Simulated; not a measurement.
# GaN (F-43m): H_i (antibonding, by N), q = +1, part 2 of 2

One charge state (+1) of a hydrogen interstitial in GaN (F-43m), run in a cell of 54 host atoms with 1 H put in.

Plane-wave PAW DFT, r2SCAN; relaxation and single points of a defect supercell at fixed charge in a uniform background.

So far: Starting point; Geometry, r2SCAN.

### 2. Geometry, r2SCAN (continued)

Level of this step: plane-wave PAW DFT, r2SCAN; relaxation of all atoms of a defect supercell at fixed charge in a uniform background; PAW set soft_1.

The steps of the relaxation:

```csv
step,energy less that of the first step (eV),largest force component (eV/Å)
1,0.0000,3.5850
2,-1.7796,1.1706
3,-2.2419,0.2941
4,-2.2675,0.1483
5,-2.2691,0.0232
6,-2.2692,0.0009
```

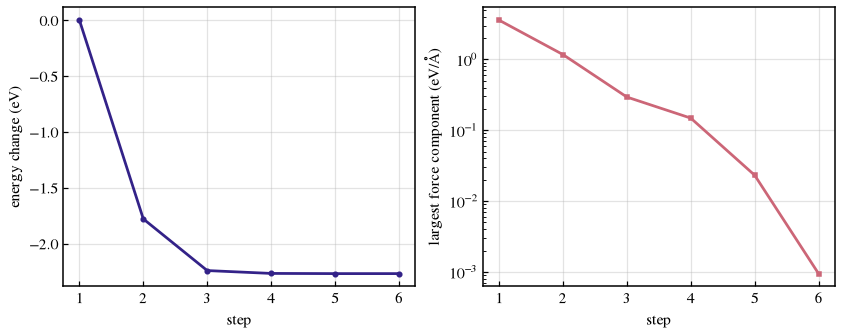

Energy and largest force along the relaxation.

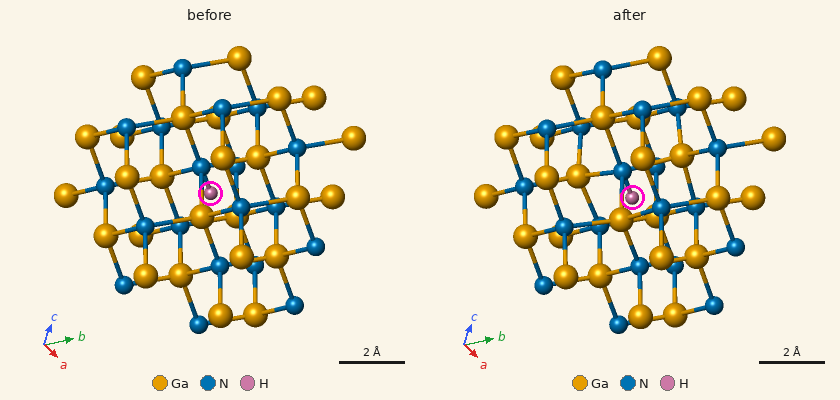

Before and after: the atoms that start within 5 Å of the centre. H55, which moves most, is ringed if it is among them.

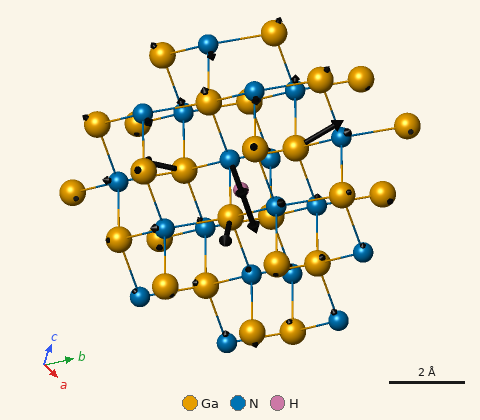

Displacements in the relaxation from the typed sites near the centre, exaggerated, the mean shift taken out; the longest in the cell stands for 0.16 Å.

The atoms that moved most (Å, from the sites as typed, ahead of the random displacement, the mean shift of all atoms taken out):

```csv
atom,dx,dy,dz,length
H55,-0.092,-0.093,0.090,0.159
Ga27,-0.055,-0.055,-0.127,0.150
Ga33,0.127,-0.055,0.055,0.149
Ga45,-0.055,0.127,0.055,0.149
N28,-0.082,-0.081,0.081,0.141
N24,-0.014,-0.022,0.022,0.033
N30,-0.021,-0.021,0.014,0.033
N12,-0.021,-0.014,0.021,0.033
```

The largest force component ends at 0.0009 eV/Å, within the tolerance of 0.02 eV/Å. The energy fell by 2.27 eV, counted from the randomly displaced start.

Neighbours of H55 at the end:

```csv
atom,distance (Å)
N28,1.032
Ga27,2.030
Ga33,2.032
Ga45,2.032
N26,2.272
N32,2.274
N44,2.275
Ga31,2.714
Ga43,2.714
Ga49,2.716
```

### 3. Levels and charges at this geometry

This run also reports how far each state near the gap is spread.

The input, qp1.point/input.yaml:

```yaml
crystal:
  checkpoint: "../qp1.relax.run"
  host: checkpoint
total_charge: 1
basis:
  ecutwfc: 500
  xc_grid: 2
hamiltonian:
  xc: r2scan
  pseudopotentials: { kind: paw, paw: { folder: soft_1 } }
kpoints:
  mp_grid: { grid: [2, 2, 2], shift: [0.5, 0.5, 0.5] }
scf:
  occupations: { method: fixed }
  max_iter: 100
output:
  forces: true
  eigenvalues: true
  charged_corrections:
    epsilon: 6.0
    static_epsilon: 10.56
    defect_position: [0.460716, 0.460716, 0.284518]
  eigenstates: { localisation: true }
  populations: true
  band_densities: [{ bands: [v1, v1] }, { bands: [c1, c1] }]
  write_density: true
  write_potential: true
  volumetric_format: npy
  elf: true
checkpoint:
  read: "../qp1.relax.run"
  write: "../qp1.point.run"
  compress: false
  write_wavefunctions: false
  write_every: 100000
```

Started as:

```console
$ dft run input.yaml --threads 4 --pin off --max-ram 7536MiB --backend cpu --events-out ev --progress --plain --runs-dir out
```

Numbers of over 12 decimals in the logs are rounded to 6 here.

What it wrote:

```text
[...]
crystal.checkpoint: the structure is that of <dir>, a `relax` run, at its step 6: its result, under r2scan at a charge of 1 e; 55 atoms read, 0 with a starting moment; crystal.structure_sha256 for this input is
[...]
Crystal: 55 atoms, lattice volume = 587.120 Å³
Basis set: ecut = 500 eV, 15009 PW (Γ), exchange–correlation on 144×144×144 points (8 copies of the dense FFT grid, shifted against one another)
Bands: 298, of which v1, the nominal top of the filled ones, is band 243 counted from 1 (242 counted from 0)
Symmetry: 1 space group operations
[...]
k-points: 4 of 8 (time reversal used)
[...]
SCF iter   1: F=—  HF=-112787.390313 eV  |F-HF|=—  |Δ(HF+E_count)|=         —  Δρ=2.38e-6  dr2=3.02e-8  dr2_τ=1.10e-9  ethr=1.97e-11  ⟨swp⟩=3.0  Hψ=2939  notcnv=0
[...]
SCF iter   2: F=-112787.390313 eV  HF=-112787.390313 eV  |F-HF|=2.12e-9  |Δ(HF+E_count)|=   5.12e-9  Δρ=1.53e-6  dr2=1.29e-8  dr2_τ=2.57e-10  ethr=6.22e-12  ⟨swp⟩=7.0  Hψ=6173  notcnv=0
SCF 1 converged in 2 iterations: F = -112787.390313 eV  dr2 = 1.29e-8
[...]
SCF converged after 2 iterations
Free energy (F): -112787.390313 eV
[...]
Internal energy: -112787.390313 eV  (E = F + TS)
E sigma→0 (E₀):  -112787.390313 eV
Fermi energy:    10.098666 eV
[...]
--- Forces (eV/Å), atoms counted from 1 ---
  atom   1  Ga    -0.00010222    -0.00013907    -0.00002709
  atom   2  N      0.00004846     0.00001956    -0.00006787
  [... 23 atoms left out ...]
  atom  26  N     -0.00025166    -0.00040678     0.00058066
  atom  27  Ga     0.00035287    -0.00000342     0.00016074
  atom  28  N     -0.00037802    -0.00107928    -0.00002209
  [... 2 atoms left out ...]
  atom  31  Ga    -0.00015263     0.00069889     0.00010245
  atom  32  N     -0.00064281    -0.00031904     0.00008661
  atom  33  Ga    -0.00021713    -0.00010325    -0.00039308
  [... 10 atoms left out ...]
  atom  44  N     -0.00000361    -0.00075903    -0.00005459
  atom  45  Ga    -0.00034679    -0.00010366    -0.00008420
  [... 3 atoms left out ...]
  atom  49  Ga    -0.00033071    -0.00032249    -0.00059764
  [... 5 atoms left out ...]
  atom  55  H     -0.00025925     0.00045815     0.00091162
  max |Σ_I F_I| component: 3.77e-3 eV/Å
--- Charged-cell corrections in eV (Makov–Payne, q = +1.000 e, ε = 6.000 of the electrons, 10.560 with the ions) ---
[...]
E_corr1          = +0.413905  (monopole, q²α_M/2εL)
  F Makov-Payne    = n/a  (the rows are of the electrons' constant alone; dft place-levels tells what screens the charge)
[...]
--- Band table (eV) ---
[...]
[... further k-points left out ...]
--- Löwdin populations: 55 sites ---
  site symbol       q [e]
     0     Ga     12.1382
     1      N      5.8086
  [... 23 atoms left out ...]
    25      N      5.8154
    26     Ga     12.1278
    27      N      5.7979
  [... 2 atoms left out ...]
    30     Ga     12.1486
    31      N      5.8154
    32     Ga     12.1282
  [... 10 atoms left out ...]
    43      N      5.8154
    44     Ga     12.1282
  [... 3 atoms left out ...]
    48     Ga     12.1485
  [... 5 atoms left out ...]
    54      H      0.6781
  spilling = 0.001653 (of n_electrons = 486.000000)
--- Band densities, each state counted as filled ---
  window                                       electrons  max residual (eV)  cut levels
  bands: [v1, v1]                               2.000000             3.0e-9           0
  bands: [c1, c1]                               2.000000             2.2e-5           0
```

Elapsed: 59 s, on 4 threads of Arm Neoverse V1, shared host; peak memory 4.1 GiB; 3.8 min of CPU time.

From eigenstates.tsv, first k-point; energies on the run's zero. The participation number counts the atoms that a state is spread over, of 55; bands count from 0.

```csv
spin,band,energy (eV),occupation,participation,largest share on,share
both,237,9.360,2.00,33.1,N18,0.04
both,238,9.400,2.00,32.8,N2,0.06
both,239,9.589,2.00,35.5,N54,0.04
both,240,9.605,2.00,36.8,N2,0.04
both,241,10.075,2.00,32.4,N14,0.04
both,242,10.099,2.00,34.3,N50,0.04
both,243,13.245,0.00,53.4,Ga29,0.03
both,244,14.673,0.00,30.8,Ga29,0.11
both,245,14.848,0.00,47.3,Ga29,0.06
both,246,14.884,0.00,50.7,Ga3,0.03
both,247,14.975,0.00,50.0,Ga29,0.05
```

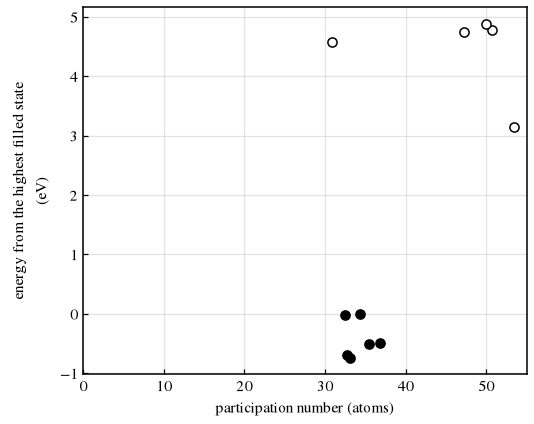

States next to the filling edge at the first k-point: energy against spread. Filled marks are occupied, open marks empty.

Under r2SCAN at the first k-point of a 2×2×2 shifted mesh, the highest filled state is spread over 34 of 55 atoms, and the lowest empty one, 3.15 eV above it, is spread over 53 of 55 atoms.

Valence electrons by atom (Löwdin), nearest atoms first, with the excess over far atoms of the same element, which can also hold differences between inequivalent host sites (the log counts sites from 0):

```csv
atom,distance from the centre (Å),electrons,excess
H55,0.15,0.678,-
N28,0.88,5.798,-0.012
Ga33,1.99,12.128,-0.009
Ga27,1.99,12.128,-0.009
Ga45,2.00,12.128,-0.009
N26,2.37,5.815,0.006
N32,2.37,5.815,0.006
N44,2.37,5.815,0.006
```

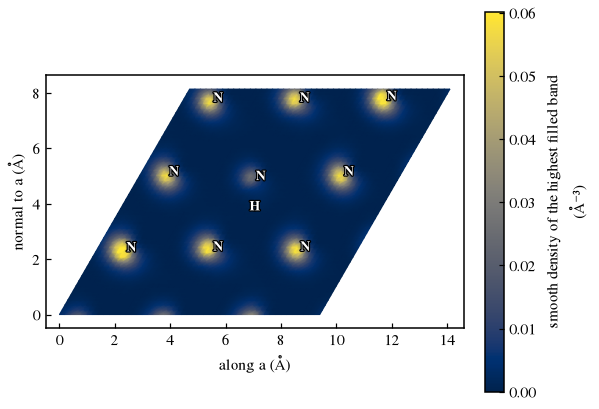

Smooth density of the highest filled band in the ac plane at fractional y = 0.461, through the centre, with atoms of N and H within 0.45 Å of it.

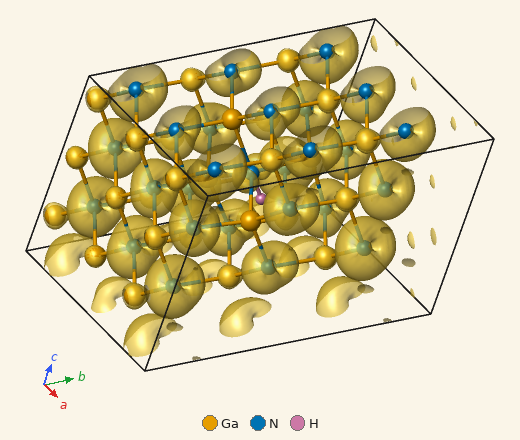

Surface of smooth density of the highest filled band = 0.0072 Å⁻³, which holds about 70 % of the integral of its size.

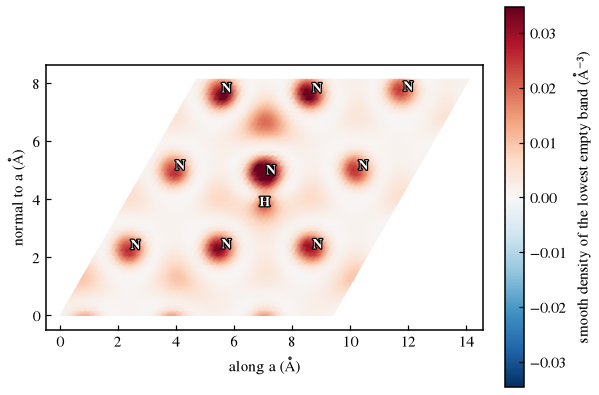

Smooth density of the lowest empty band in the ac plane at fractional y = 0.461, through the centre, with atoms of N and H within 0.45 Å of it.

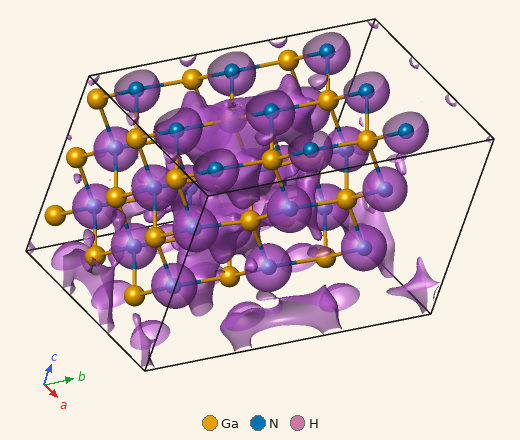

Surfaces of smooth density of the lowest empty band = ±0.0052 Å⁻³, which hold about 50 % of the integral of its size. The two colours are the two signs.

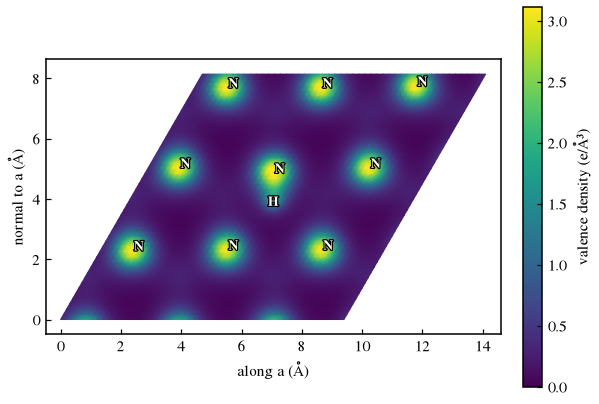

Valence density in the ac plane at fractional y = 0.461, through the centre, with atoms of N and H within 0.45 Å of it. It is the smooth field of the valence electrons, not physical close to the nuclei.

From the caveats of place-levels on the r2SCAN run of this state at a 2×2×2 shifted mesh, each cut to its opening words:

- charge +1: it parts from the run at its places by a charge that spreads by about 3.4 Å along one vector (1.3 Å or more is wide), by its potential at epsilon 6, taken for [...]

### 4. Results

* charge: +1
* total moment: none, the run has no spin polarisation
* energy gained in the first finished relaxation of this state as set up: 2.27 eV, from the start as set up
* largest displacement from the places given at the start: 0.16 Å
* neighbours of H55: N 1.03, Ga 2.03, Ga 2.03, Ga 2.03, N 2.27, N 2.27, N 2.28 Å
* highest filled state at the first k-point: spread over 34 of 55 atoms
* lowest empty state at the first k-point: 3.15 eV above it, spread over 53 of 55 atoms

What this shows: At charge +1 the cell relaxes by 2.27 eV from its start (a figure that depends in part on that start) in its first finished relaxation; after the last one (r2SCAN) atoms stand up to 0.16 Å from the places given at the start; at the first k-point the highest filled state is spread over 34 of 55 atoms and the lowest empty one lies 3.15 eV above it. place-levels (r2SCAN) holds charge +1 at 0 μB, and puts (+1/0) at 3.31 eV (with band filling) (no change of the lowest state) above the valence top, with a gap of 2.47 eV. The energy fell by 2.269 eV from the randomly displaced start; against the sites as typed, H55 ends farthest off, by 0.16 Å, once the mean shift is taken out. Against a neutral run at the same places, place-levels reads the difference in charge as wide (3.39 Å where it is widest against the cell, wide from 1.33 Å); the carrier so read can be that of either run. Keep in mind: r2SCAN makes the gap too small and tends to spread out bound carriers.

[Logs are printed without paths, hosts, clocks, repeated set-up lines and the standing remarks that a program may print on its own settings, such as how far it seeks lower states.]

[Hosts, paths, dates, database ids (printed as entryN), source tags and the programs' standing remarks are cut or masked in the printed files.]

[A defect's name tells the site on which it was built; relaxed atoms can leave that site.]

[For some hosts the program warned that the k-mesh of the response run may be too coarse for force constants and the static dielectric constant; such warnings are not shown here.]
